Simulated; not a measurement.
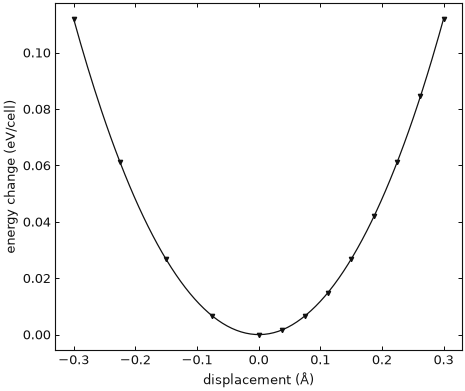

The figure shows the energy change against displacement for YIn, space group Pm-3m (No. 221).

Structure:
```yaml
crystal:
  lattice:
    - [3.81000, 0.00000, 0.00000]
    - [0.00000, 3.81000, 0.00000]
    - [0.00000, 0.00000, 3.81000]
  atoms:
    - { symbol: Y, position: [0.50000, 0.50000, 0.50000] }
    - { symbol: In, position: [0.00000, 0.00000, 0.00000] }
```

Calculation: all atoms of one element of a crystal moved along a line, all else fixed, by plane-wave density functional theory with PAW datasets, free energies less that of the undisturbed cell, pressure positive in compression; scalar-relativistic. Level: PBEsol, no spin polarisation.

```
       setting                                        value
   wave cutoff                                       420 eV
        k mesh                                     12×12×12
   occupations                                     Gaussian
smearing width                                      0.15 eV
       k shift                       (0, 0, 0) (mesh steps)
         start                                     as given
 moved element                                            Y
     direction  (0.7071, 0.7071, 0) (Cartesian unit vector)
```

The points at displacement −0.225, −0.075, 0.15 and 0.3 follow from computed ones by symmetry.

From this curve and the settings, what does the calculation give for the force along the direction (sum over moved atoms) and pressure at the same points?

The force along the direction (sum over moved atoms) falls from 0.79 eV/Å at displacement −0.3000 Å to −0.79 eV/Å at 0.3000 Å, and changes sign near 0.000 Å. The pressure goes from −3.236 GPa at displacement −0.3000 Å to −3.236 GPa at 0.3000 Å, not monotonically, with a low of −4.387 GPa at 0.0000 Å.

```json
{"displacement (Å)": "-0.3000", "force along the direction (sum over moved atoms) (eV/Å)": "0.79", "pressure (GPa)": "-3.236"}
{"displacement (Å)": "-0.2250", "force along the direction (sum over moved atoms) (eV/Å)": "0.56", "pressure (GPa)": "-3.747"}
{"displacement (Å)": "-0.1500", "force along the direction (sum over moved atoms) (eV/Å)": "0.36", "pressure (GPa)": "-4.105"}
{"displacement (Å)": "-0.0750", "force along the direction (sum over moved atoms) (eV/Å)": "0.18", "pressure (GPa)": "-4.317"}
{"displacement (Å)": "0.0000", "force along the direction (sum over moved atoms) (eV/Å)": "0.00", "pressure (GPa)": "-4.387"}
{"displacement (Å)": "0.0375", "force along the direction (sum over moved atoms) (eV/Å)": "-0.09", "pressure (GPa)": "-4.369"}
{"displacement (Å)": "0.0750", "force along the direction (sum over moved atoms) (eV/Å)": "-0.18", "pressure (GPa)": "-4.317"}
{"displacement (Å)": "0.1125", "force along the direction (sum over moved atoms) (eV/Å)": "-0.27", "pressure (GPa)": "-4.229"}
{"displacement (Å)": "0.1500", "force along the direction (sum over moved atoms) (eV/Å)": "-0.36", "pressure (GPa)": "-4.105"}
{"displacement (Å)": "0.1875", "force along the direction (sum over moved atoms) (eV/Å)": "-0.46", "pressure (GPa)": "-3.944"}
{"displacement (Å)": "0.2250", "force along the direction (sum over moved atoms) (eV/Å)": "-0.56", "pressure (GPa)": "-3.747"}
{"displacement (Å)": "0.2625", "force along the direction (sum over moved atoms) (eV/Å)": "-0.68", "pressure (GPa)": "-3.511"}
{"displacement (Å)": "0.3000", "force along the direction (sum over moved atoms) (eV/Å)": "-0.79", "pressure (GPa)": "-3.236"}
```

Note: reference crystal is not relaxed.

Cost: 9 of the runs behind this (PBEsol single point; inputs of 2 atoms) took 4 to 26 s of wall time each (median 25 s), on one thread of Arm Neoverse V1. Launch command: `dft run input.yaml --threads 1 --pin off --max-ram 2560MiB --backend cpu --events-out ev --progress --plain --runs-dir out`. The hosts were shared with other jobs. The program was a development build.
